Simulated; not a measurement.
# Single-point calculation, with input and output: C2H2FSi (charge +1)

The run: single-point calculation of C2H2FSi, charge +1. Method and program: RKS PBE-D4/def2-TZVPP.

The geometry comes from this level: PBE0-D4/def2-TZVP.

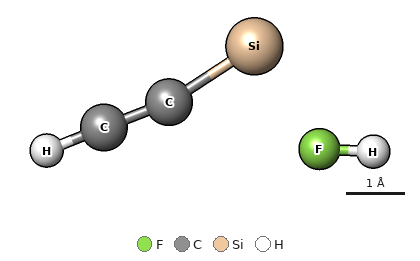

The input geometry (ball-and-stick view, seen on its broad side).

## The input
```yaml
crystal:
  periodic: [false, false, false]
  atoms:
    - {symbol: F, position_ang: [-1.177768, -0.102358, -1.512252]}
    - {symbol: C, position_ang: [0.954349, 0.629270, 1.504491]}
    - {symbol: C, position_ang: [0.541375, -0.096812, 0.621546]}
    - {symbol: Si, position_ang: [0.164512, -1.408801, -0.516036]}
    - {symbol: H, position_ang: [-1.689637, -0.330939, -2.263542]}
    - {symbol: H, position_ang: [1.311207, 1.279971, 2.279356]}
basis:
  gaussian: {orbitals: def2-TZVPP}
total_charge: 1
hamiltonian: {xc: pbe, dispersion: d4}
```

Run on 2 threads of Intel Xeon, 31 GiB of memory available, shared host.

Launch command:
```bash
dft run in.yaml --threads 2 --pin off --events-out ev --progress --plain --max-ram 4352MiB
```

## Log
```
Functional definition: PBE
  name "PBE"
  cite "Perdew, Burke & Ernzerhof, Phys. Rev. Lett. 77, 3865 (1996) doi:10.1103/PhysRevLett.77.3865"
  parent pbe
  parameter kappa = 0.804
  parameter beta = 0.06672455060314922
  exchange = pbe_x(kappa = kappa, mu = beta*pi^2/3)
  correlation = pbe_c(beta = beta)
922 factors; their error is unknown
mean field evaluation 1: about -12663.5963 eV, gradient 1.0e2 eV
mean field evaluation 2: about -12532.2634 eV, gradient 2.1e2 eV
mean field evaluation 4: about -12679.4046 eV, gradient 3.9e1 eV
mean field evaluation 8: about -12683.2959 eV, gradient 4.2e-1 eV
mean field evaluation 16: about -12683.2724 eV, gradient 3.6e-4 eV
mean field -12683.27238411 eV, -466.1016630854 hartree, gradient 5.0e-5 eV, S^2 0.000000; 0 other end points of the search recorded, 0 dependent functions left out
reference -12683.27241939 eV, -466.1016643817 hartree; 18, 18 occupied and 145, 145 virtual orbitals, 922 factors
Total energy: -12683.36705950 eV, -466.1051423415 hartree
```

## Summary

```tsv
quantity	value
outcome	converged
total energy	−12683.3671 eV
mean-field energy	−12683.2724 eV
dispersion energy	−0.0946 eV
SCF solution under orbital rotations	stable
wall time	1.1 s (CPU time 1.9 s)
peak memory	0.17 GiB
```
